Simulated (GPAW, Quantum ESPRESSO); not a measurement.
# The Al K edge of ScAl beside the emission into the same level

ScAl (space group Pm3̄m, No. 221), with a = 3.370 Å. Nearest to the absorbing atom are eight Sc at 2.92 Å and six Al at 3.37 Å. GPAW gave the spectrum, with LDA and dipole transitions into the empty bands. The core level stays filled, so the final states are those of the ground state. The lines are broadened by a Gaussian of 0.9 eV full width that widens to 3.5 eV at 25 eV.

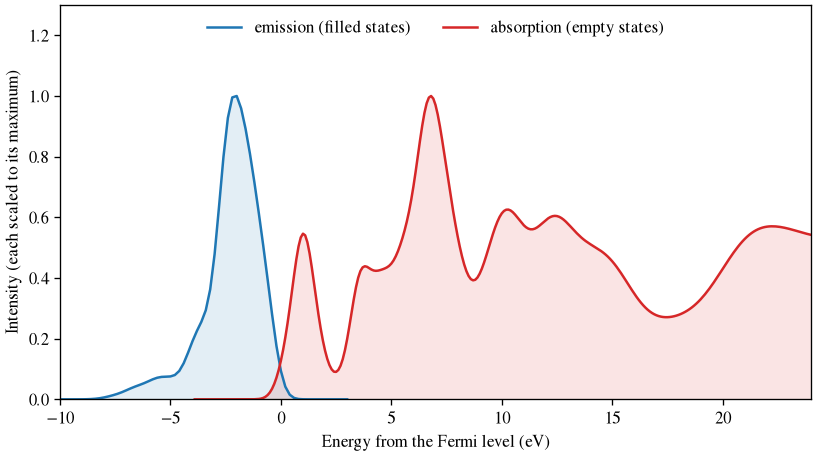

The emission is strongest 2.1 eV below the Fermi level, the absorption 6.8 eV above it. There is no gap on the mesh used, so the filled and empty parts meet. Both parts show the p character at the Al atom: emission that of the filled bands, absorption that of the empty ones. Such bands belong to the neighbours as well. The missing core hole would change the absorption, in the first few eV most of all. The run says nothing on whether this crystal structure is the stable one.

Values given without a source come from calculations.

Measured cost of the runs behind these results (LDA, ScAl, 2 atoms), all on 4 MPI ranks of AMD EPYC 7R32 (Zen 2), shared host:

| program | run | k-mesh | cutoff | spectrum's k-mesh | empty bands | wall time |
| --- | --- | --- | --- | --- | --- | --- |
| Quantum ESPRESSO's pw.x | SCF | 8×8×8 | 50 Ry | – | – | 5.3 s |
| GPAW | core-level spectrum | 10×10×10 | 500 eV | 9×9×9 | 31 | – |

[This study's Quantum ESPRESSO runs used version 7.5.]
